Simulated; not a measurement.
**Sensitivity of the G0W0 gap of CaH2O2 (Portlandite)**

Aim: change settings of a G0W0 run on CaH2O2 (Portlandite) and see what moves.

Program: an electronic-structure code. Level of theory: G0W0 on PBEsol, plane waves, PAW. Results are calculated unless marked as measured.

### Step 1. Starting point

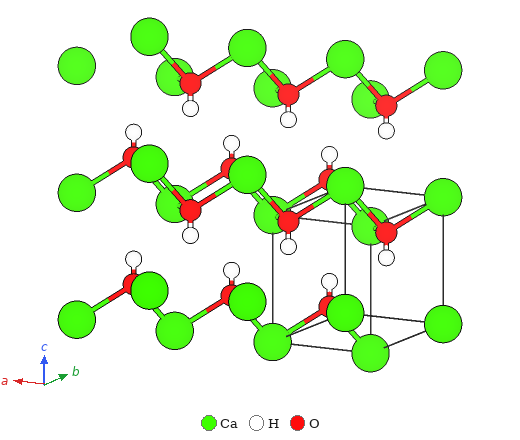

Start, viewed from a free direction; calcium green, hydrogen white, oxygen red. 3×1×2 cells are drawn. Bonds to atoms that aren't drawn are left out. Some periodic images of atoms are drawn too.

Geometry: measured cell, ions relaxed with PBEsol. The runs that relaxed it are not among those shown. The default PAW set here is soft_2. Its files were made with PBE.

### Step 2. The base run: 6×6×2 mesh, 163 empty bands, screening to 120 eV

Now the one-shot GW correction: screening in the RPA, then the self-energy of the levels asked for.

File input.yaml:

```yaml
crystal:
  lattice:
    - [3.589, 0.0, 0.0]
    - [-1.7945, 3.1081651742, 0.0]
    - [0.0, 0.0, 4.911]
  atoms:
    - { symbol: Ca, position: [0.0, 0.0, 0.0] }
    - { symbol: H, position: [0.3333333333, 0.6666666667, 0.5697504016] }
    - { symbol: H, position: [0.6666666667, 0.3333333333, 0.4302495984] }
    - { symbol: O, position: [0.3333333333, 0.6666666667, 0.7682643583] }
    - { symbol: O, position: [0.6666666667, 0.3333333333, 0.2317356417] }
kpoints:
  mp_grid: { grid: [6, 6, 2] }
hamiltonian:
  xc: pbesol
scf:
  occupations: { method: fixed }
gw:
  n_empty_bands: 163
  ecut_chi: 120
  qp_bands: [v2, c2]
  qp_kpoints: band_edges
  screening: { model: contour_deformation }
```

Run with:

```bash
$ dft run input.yaml --threads 3 --pin off --max-ram 92160MiB --backend cuda --events-out ev --progress --plain --runs-dir out --devices 1 --max-vram 13GiB
```

Numbers of over 12 decimals in the logs are rounded to 6 here.

Output:

```text
GPUs: using 1 of 1 available (devices: 1).
Engine: dft, x86_64-unknown-linux-gnu
Pseudopotentials: kind: paw
Pseudopotential: Ca, paw, valence charge 10, recommended cutoff 420 eV (normal), Ca.paw
Pseudopotential: H, paw, valence charge 1, recommended cutoff 420 eV (normal), H.paw
Pseudopotential: O, paw, valence charge 6, recommended cutoff 420 eV (normal), O.paw
Functional definition: PBEsol
  exchange = pbesol_x
  correlation = pbesol_c
device memory: the entry about to start is reckoned to put 0.5 GiB on a device that reports 36.3 GiB free (of which the cap on the GPU budget leaves the run 13.0 GiB)
GPU FFT provider: cuFFT
GPU libraries: cuBLAS 13.8.2, cuFFT 12.4.0, cuSOLVER 12.3.4
Crystal: 5 atoms, lattice volume = 54.783 Å³
Basis set: ecut = 420 eV, 1055 PW (Γ)
Bands: 17, of which v1, the nominal top of the filled ones, is band 12 counted from 1 (11 counted from 0)
Symmetry: 12 space group operations
Space group: P-3m1 (ITA 164), of the structure as read, at distance tolerance 3.8e-5 Å
k-points: 14 of 72
Non-local potential: Ca, projectors of the file, l = 0: 3, l = 1: 2, l = 2: 2
Non-local potential: H, projectors of the file, l = 0: 2, l = 1: 1
Non-local potential: O, projectors of the file, l = 0: 2, l = 1: 2, l = 2: 1
PAW form: soft (Blöchl's): semilocal exchange-correlation on the pseudo side does not see the compensation charge
PAW frozen core: Ca, regenerated for the run's functional, and the local potential with it (the file was generated under x = pbe(κ = 0.804, μ = 0.219515), c = pbe(β = 0.066725))
PAW frozen core: O, regenerated for the run's functional, and the local potential with it (the file was generated under x = pbe(κ = 0.804, μ = 0.219515), c = pbe(β = 0.066725))
PAW one-centre angular grid: Ca, 110 points (default); XC on 64 Gauss nodes
PAW one-centre angular grid: H, 110 points (default); XC on 64 Gauss nodes
PAW one-centre angular grid: O, 110 points (default); XC on 64 Gauss nodes
Initial density: superposition of atomic densities (neutral atoms: chi_scale 0, normalization atom), corrected by the library's trained network
Initial wavefunctions: pseudopotential atomic-orbital guess
GPU buffer pool allocated for 20736 grid points (all kernels)
GPU transforms: local potential and band sums: pruned to the plane-wave sphere, on 24×24×36
Functional: x = pbesol(κ = 0.804, μ = 0.123457), c = pbesol(β = 0.046)
SCF iter   1: F=—  HF=-2951.268768 eV  |F-HF|=—  |Δ(HF+E_count)|=         —  Δρ=1.09e-2  dr2=5.21e-2  ethr=1.77e-3  ⟨swp⟩=4.4  Hψ=1190  notcnv=0  defer=30
preconditioner: auto → none  [insulator: Δε(μ)=3.911 eV  Ē_g=16.837 eV  n_scr=8 (ndim 8)  ℏωp=23.5 eV  f_vac=0.055  ε∞_Penn≈3.0]
[...]
E_vxc        = -380.802489  (∫ρ·V_xc dr)
  E_paw        = -1143.166661  (= ΣΔE_a)
  E_vpaw       = -138.267013  (= ΣTr[D̂ρ^β])
  E_aug_tail   = 0.002513  (compensation charges beyond the density's cutoff)
  E_ewald      = -1239.321034
  E_core_change = 0.189370  (= ΣΔE_core)
  E_smearing   = -0.000000  (= −TS)
  E_closure    = -0.000000  (closes the sum)
  Σ components = -2951.255661   (vs F -2951.255661, Δ=0.00e0)
--- Band table (eV; the first three rows and the last of 14) ---
  k-point 0: bands = [... 8 lower, 1.6391, 1.6391, 2.7832, 2.7832, 6.8108, 10.3417, 10.7347, 10.7347, ... 1 higher]
  k-point 1: bands = [... 8 lower, 1.7838, 1.7838, 2.5926, 2.5926, 8.3415, 9.9332, 10.5745, 10.5745, ... 1 higher]
  k-point 2: bands = [... 8 lower, 1.6826, 1.7162, 2.1913, 2.6590, 7.5724, 9.8217, 10.3057, 10.9946, ... 1 higher]
  k-point 13: bands = [... 8 lower, 1.6986, 1.6986, 1.7460, 1.9541, 10.6818, 10.6818, 10.9977, 11.6980, ... 1 higher]
--- G₀W₀: contour deformation, 6 samples at zero and on the imaginary axis and 1 off it, 72 q-points, 163 empty bands' worth ---
  eigenvalues of the whole cell's RPA ε∞ on this k-mesh (on a slab, of 1 + 4πα/V) = 2.4569, 2.6729, 2.6729; static W/v taken at q = 0 is 0.395896
  bands read: the sum over 175 bands ends inside a degenerate multiplet in 1 slot, whose members it reads at an even weight; the widest, k=13: bands 175 to 176 (counted from 1) at 1/2 each
  gw.qp_kpoints: band_edges: 13 of 14 stored k-points solved, in 1 pass; an edge of the gap read off the rows below is read off those points alone
    valence top: of the k-points left out ik 13 came nearest to being solved in a further pass, in band 12 (counted from 1, as in the quasiparticle table): it holds the edge there only if its correction is more favourable than any solved in that band by at least 0.829 eV; those differ by 0.097 eV
    conduction bottom: of the k-points left out ik 13 came nearest to being solved in a further pass, in band 13 (counted from 1, as in the quasiparticle table): it holds the edge there only if its correction is more favourable than any solved in that band by at least 3.871 eV; those differ by 1.188 eV
    ik  band        ε_KS         Σx   Σc(E_QP)       V_xc       Z   E_QP_lin       E_QP  E_QP is
     0    11      2.7832   -26.1177     4.4310   -20.2274  0.7709     1.2939     1.3240  root
     0    12      2.7832   -26.1177     4.4310   -20.2274  0.7709     1.2939     1.3240  root
     0    13      6.8108    -6.1840    -3.3652   -10.5756  0.8508     7.8453     7.8372  root
     0    14     10.3417    -7.7705    -4.8373   -15.0079  0.8221    12.8281    12.7418  root
     1    11      2.5926   -25.8990     4.4866   -19.9007  0.7694     1.0470     1.0809  root
     1    12      2.5926   -25.8990     4.4866   -19.9007  0.7694     1.0470     1.0809  root
     1    13      8.3415    -6.7765    -3.5265   -11.5084  0.8373     9.5611     9.5469  root
     1    14      9.9332    -6.0018    -4.4108   -12.3860  0.8358    11.9541    11.9066  root
[...]
12    11      1.5405   -24.0189     4.3869   -18.0079  0.7667    -0.1301    -0.0836  root
    12    12      2.5779   -25.9296     4.4790   -19.9291  0.7700     1.0220     1.0564  root
    12    13      9.5700    -6.3717    -4.1396   -12.3518  0.8332    11.4526    11.4106  root
    12    14      9.8566    -7.8213    -4.0936   -13.8083  0.8273    11.7931    11.7500  root
[key lines of the parts left out:]
SCF converged after 7 iterations
Free energy (F): -2951.255661 eV
Fermi energy:    2.783227 eV
```

Wall time 16 s (1 × NVIDIA H100 80GB HBM3 (shared by 6 runs) with 3 threads of AMD EPYC 7R13 (Zen 3), shared host); peak memory 1.1 GiB.

Reading the cycles: dr2 is the Hartree energy of the density residual (eV), the measure of convergence; HF is the Harris–Foulkes estimate of the energy, which meets the free energy F at convergence.

This step gave:

| Quantity | Value |
| --- | --- |
| bands summed | 175 |
| RPA ε∞ on this mesh (eigenvalues) | 2.457, 2.673, 2.673 |
| plane waves in the screening matrix | 183 |
| q-points in the mesh | 72 |
| G0W0 gap on the mesh | 6.513 eV |
| k of the valence top | 0, 0, 0 |
| k of the conduction bottom | 0, 0, 0 |
| starting gap on the mesh | 4.028 eV |
| Z at the valence top | 0.7709 |
| Z at the conduction bottom | 0.8508 |
| least direct G0W0 gap on the computed points | 6.513 eV |

The gap on the mesh goes from 4.03 eV to 6.51 eV, a correction of +2.49 eV. Between the two edge states, bare exchange in place of the xc potential would open the gap by 10.28 eV, and correlation takes back 7.80 eV.

### Step 3. Variant: other PAW set

Edit input.yaml of step 2 so:

```diff
@@ -15,2 +15,3 @@
   xc: pbesol
+  pseudopotentials: { kind: paw, source: dft }
 scf:
@@ -18,4 +19,4 @@
 gw:
-  n_empty_bands: 163
-  ecut_chi: 120
+  n_empty_bands: 124
+  ecut_chi: 100
   qp_bands: [v2, c2]
```

Output:

```text
GPUs: using 1 of 1 available (devices: 1).
[...]
GPU FFT provider: cuFFT
GPU libraries: cuBLAS 13.8.2, cuFFT 12.4.0, cuSOLVER 12.3.4
Crystal: 5 atoms, lattice volume = 54.783 Å³
Basis set: ecut = 930 eV, 3523 PW (Γ)
Bands: 17, of which v1, the nominal top of the filled ones, is band 12 counted from 1 (11 counted from 0)
Symmetry: 12 space group operations
[...]
k-points: 14 of 72
[...]
GPU buffer pool allocated for 96000 grid points (all kernels)
[...]
SCF iter   1: F=—  HF=-2953.912355 eV  |F-HF|=—  |Δ(HF+E_count)|=         —  Δρ=8.32e-2  dr2=7.02e0  ethr=3.10e-3  ⟨swp⟩=5.2  Hψ=1243  notcnv=0  defer=34
[...]
SCF iter   8: F=-2951.272272 eV  HF=-2951.272272 eV  |F-HF|=4.91e-9  |Δ(HF+E_count)|=   3.40e-7  Δρ=5.53e-6  dr2=1.39e-8  ethr=4.17e-10  ⟨swp⟩=9.0  Hψ=1694  notcnv=0
SCF 1 converged in 8 iterations: F = -2951.272272 eV  dr2 = 1.39e-8
[...]
NSCF: frozen V_eff on 14 k-points, pencils in batches of 32, up to order 68
[...]
NSCF: frozen V_eff on 14 k-points
G₀W₀ screening: q 1/14
[... further progress lines ...]
SCF converged after 8 iterations
Free energy (F): -2951.272272 eV
[...]
Internal energy: -2951.272272 eV  (E = F + TS)
E sigma→0 (E₀):  -2951.272272 eV
Fermi energy:    2.786089 eV
[...]
--- Band table (eV; the first three rows and the last of 14) ---
  k-point 0: bands = [... 8 lower, 1.6412, 1.6412, 2.7861, 2.7861, 6.8165, 10.3448, 10.7375, 10.7375, ... 1 higher]
  k-point 1: bands = [... 8 lower, 1.7858, 1.7858, 2.5953, 2.5953, 8.3470, 9.9369, 10.5767, 10.5767, ... 1 higher]
  k-point 2: bands = [... 8 lower, 1.6856, 1.7187, 2.1945, 2.6620, 7.5778, 9.8234, 10.3086, 10.9977, ... 1 higher]
  k-point 13: bands = [... 8 lower, 1.7016, 1.7016, 1.7495, 1.9577, 10.6849, 10.6849, 11.0022, 11.7038, ... 1 higher]
[...]
0    11      2.7861   -26.1199     4.5130   -20.2285  0.7727     1.3811     1.4077  root
     0    12      2.7861   -26.1199     4.5130   -20.2285  0.7727     1.3811     1.4077  root
     0    13      6.8165    -6.1816    -3.3582   -10.5734  0.8514     7.8585     7.8501  root
     0    14     10.3448    -7.7658    -4.8740   -15.0009  0.8217    12.7890    12.7059  root
     1    11      2.5953   -25.9010     4.5664   -19.9015  0.7712     1.1320     1.1622  root
     1    12      2.5953   -25.9010     4.5664   -19.9015  0.7712     1.1320     1.1622  root
     1    13      8.3470    -6.7691    -3.4920   -11.5032  0.8378     9.6044     9.5891  root
     1    14      9.9369    -5.9999    -4.4388   -12.3833  0.8353    11.9277    11.8816  root
[...]
12    11      1.5440   -24.0191     4.4488   -18.0065  0.7682    -0.0625    -0.0198  root
    12    12      2.5823   -25.9297     4.5559   -19.9269  0.7718     1.1045     1.1354  root
    12    13      9.5726    -6.3674    -4.1591   -12.3452  0.8329    11.4324    11.3913  root
    12    14      9.8592    -7.8174    -4.0963   -13.8032  0.8273    11.7919    11.7487  root
```

It took 17 s on 1 × NVIDIA H100 80GB HBM3 (shared by 6 runs) with 3 threads; peak memory 1.2 GiB.

The G0W0 gap on the mesh is 6.442 eV.

Against the base:

```
              setting         base   variant
                files  default PAW  hard PAW
          empty bands          163       124
screening cutoff (eV)          120       100
```

```
                                    quantity  variant   base
                    starting gap on the mesh    4.030  4.028
                        G0W0 gap on the mesh    6.442  6.513
least direct G0W0 gap on the computed points    6.442  6.513
                        Z at the valence top    0.773  0.771
                  Z at the conduction bottom    0.851  0.851
```

### Step 4. Variant: starting point

This step: G0W0 on LDA, plane waves, PAW.

Edit input.yaml of step 3 so:

```diff
@@ -14,4 +14,3 @@
 hamiltonian:
-  xc: pbesol
-  pseudopotentials: { kind: paw, source: dft }
+  xc: lda
 scf:
```

Output:

```text
GPUs: using 1 of 1 available (devices: 1).
[...]
GPU FFT provider: cuFFT
GPU libraries: cuBLAS 13.8.2, cuFFT 12.4.0, cuSOLVER 12.3.4
Crystal: 5 atoms, lattice volume = 54.783 Å³
Basis set: ecut = 420 eV, 1055 PW (Γ)
Bands: 17, of which v1, the nominal top of the filled ones, is band 12 counted from 1 (11 counted from 0)
Symmetry: 12 space group operations
[...]
k-points: 14 of 72
[...]
GPU buffer pool allocated for 20736 grid points (all kernels)
[...]
SCF iter   1: F=—  HF=-2919.012607 eV  |F-HF|=—  |Δ(HF+E_count)|=         —  Δρ=1.33e-2  dr2=8.67e-2  ethr=1.77e-3  ⟨swp⟩=4.3  Hψ=1174  notcnv=0  defer=30
[...]
SCF iter   7: F=-2918.986912 eV  HF=-2918.986912 eV  |F-HF|=1.63e-9  |Δ(HF+E_count)|=   5.89e-8  Δρ=4.83e-6  dr2=6.45e-9  ethr=4.17e-10  ⟨swp⟩=8.9  Hψ=1368  notcnv=0
SCF 1 converged in 7 iterations: F = -2918.986912 eV  dr2 = 6.45e-9
[...]
G₀W₀ screening: q 1/14
[... further progress lines ...]
SCF converged after 7 iterations
Free energy (F): -2918.986912 eV
[...]
Internal energy: -2918.986912 eV  (E = F + TS)
E sigma→0 (E₀):  -2918.986912 eV
Fermi energy:    2.528557 eV
[...]
--- Band table (eV; the first three rows and the last of 14) ---
  k-point 0: bands = [... 8 lower, 1.3729, 1.3729, 2.5286, 2.5286, 6.4186, 9.9979, 10.3912, 10.3912, ... 1 higher]
  k-point 1: bands = [... 8 lower, 1.5195, 1.5195, 2.3349, 2.3349, 7.9288, 9.5493, 10.2255, 10.2255, ... 1 higher]
  k-point 2: bands = [... 8 lower, 1.4157, 1.4510, 1.9219, 2.4023, 7.1859, 9.4678, 9.9563, 10.6539, ... 1 higher]
  k-point 13: bands = [... 8 lower, 1.4309, 1.4309, 1.4738, 1.6793, 10.3344, 10.3344, 10.6347, 11.3448, ... 1 higher]
[...]
`?` marks the rows in doubt; gw_qp.tsv's column doubts and the gw_qp event give each row's grounds
[...]
0    11      2.5286   -26.0991     4.4797   -20.4481  0.7696     1.3379     1.3572  root
     0    12      2.5286   -26.0991     4.4797   -20.4481  0.7696     1.3379     1.3572  root
     0    13      6.4186    -6.2722    -3.4215   -10.9953  0.8488     7.7342     7.7202  root
     0    14      9.9979    -7.7600    -4.8998   -15.2938  0.8199    12.7455    12.6318  root ?
     1    11      2.3349   -25.8774     4.5351   -20.1160  0.7680     1.0864     1.1087  root
     1    12      2.3349   -25.8774     4.5351   -20.1160  0.7680     1.0864     1.1087  root
     1    13      7.9288    -6.8836    -3.5690   -11.9643  0.8350     9.4647     9.4405  root
     1    14      9.5493    -5.9375    -4.4579   -12.6165  0.8341    11.8351    11.7703  root
     2    11      1.9219   -24.5011     4.2999   -18.9625  0.7695     0.6594     0.6832  root
[...]
12    11      1.2671   -23.9644     4.4097   -18.2140  0.7649    -0.1052    -0.0736  root
    12    12      2.3193   -25.9124     4.5247   -20.1511  0.7686     1.0599     1.0827  root
    12    13      9.1648    -6.3762    -4.1872   -12.6818  0.8308    11.3438    11.2832  root
    12    14      9.5136    -7.8613    -4.1371   -14.1394  0.8249    11.7149    11.6546  root
```

Wall time 14 s (1 × NVIDIA H100 80GB HBM3 (shared by 6 runs) with 3 threads); peak memory 1.1 GiB; 19 s of CPU time.

The G0W0 gap on the mesh is 6.363 eV.

Against the base:

```
              setting    base  variant
                start  PBEsol      LDA
          empty bands     163      124
screening cutoff (eV)     120      100
```

```
                                    quantity  variant   base
                    starting gap on the mesh    3.890  4.028
                        G0W0 gap on the mesh    6.363  6.513
least direct G0W0 gap on the computed points    6.363  6.513
                        Z at the valence top    0.770  0.771
                  Z at the conduction bottom    0.849  0.851
```

### Step 5. Outcome

```
base           : 6.51 eV, 16 s
other PAW set  : 6.44 eV, 17 s
starting point : 6.36 eV, 14 s
```

In words: Other PAW set: the gap moves by −0.07 eV (the plane-wave cutoff goes from 420 to 930 eV). The variant differs from the base in files, empty bands and screening cutoff together, so the change can't be laid to one of them. Starting point: the gap moves by −0.15 eV. The variant differs from the base in start, empty bands and screening cutoff together, so the change can't be laid to one of them. All runs here use a coarse mesh and modest cutoffs; they test settings and are not final values. The 6×6×2 mesh is coarse for this cell (its supercell is 10 Å along the shortest edge). The RPA ε∞ on it, from the PBEsol start, is 2.46 and 2.67; such meshes misread the long-range screening, most where the gap is narrow.

[Paths, hosts, dates, memory and timing lines, banners, echoed tables and standing remarks are left out of the program output.]

[Logs are printed without paths, hosts, clocks, repeated set-up lines and the standing remarks that a program may print on its own settings, such as how far it seeks lower states.]

[Runs of the session that timed out or met a known fault of the program may be left out.]

[Cells called generated may have been cut or substituted from an entry of the Crystallography Open Database or the Materials Project.]

[Hosts, paths, dates, database ids (printed as entryN), source tags and the programs' standing remarks are cut or masked in the printed files.]
